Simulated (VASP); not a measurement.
# Atoms in TiGa₃

TiGa₃ (space group I4/mmm, No. 139); a = 3.747 Å and c = 8.680 Å. Cell and atoms were relaxed with PBEsol in VASP.

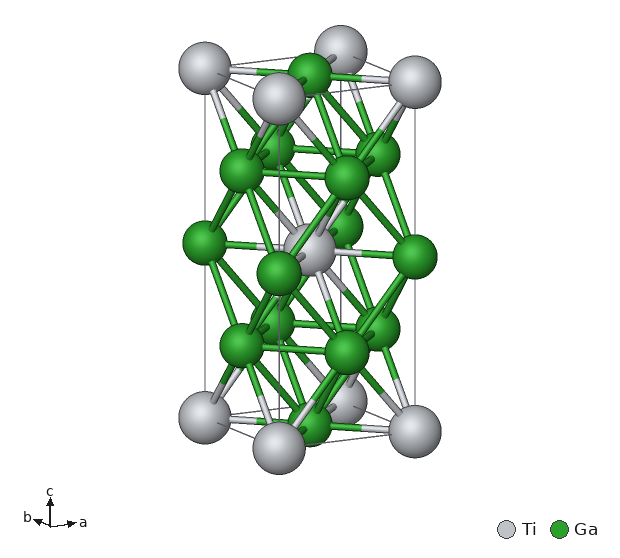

Thin lines mark the conventional cell.

Around each Ti lie twelve Ga, at the corners of a distorted cuboctahedron, four at 2.65 Å and eight at 2.87 Å. Of the 6 Ga atoms in the cell, 4 have eight Ga and four Ti neighbours, four at 2.65 Å and eight at 2.87 Å, at the corners of a distorted cuboctahedron. The other 2 have four Ti neighbours, 2.65 Å away, in a flat square.

The conventional cell holds 2 formula units in 121.9 Å³, which makes a density of 7.00 g/cm³.

Run time: 14 min on 4 MPI ranks of AMD EPYC 7R43 (Zen 3), shared host (VASP, cell relaxation, PBEsol, TiGa3, 4 atoms, k-mesh 18×18×18, cutoff 520 eV).
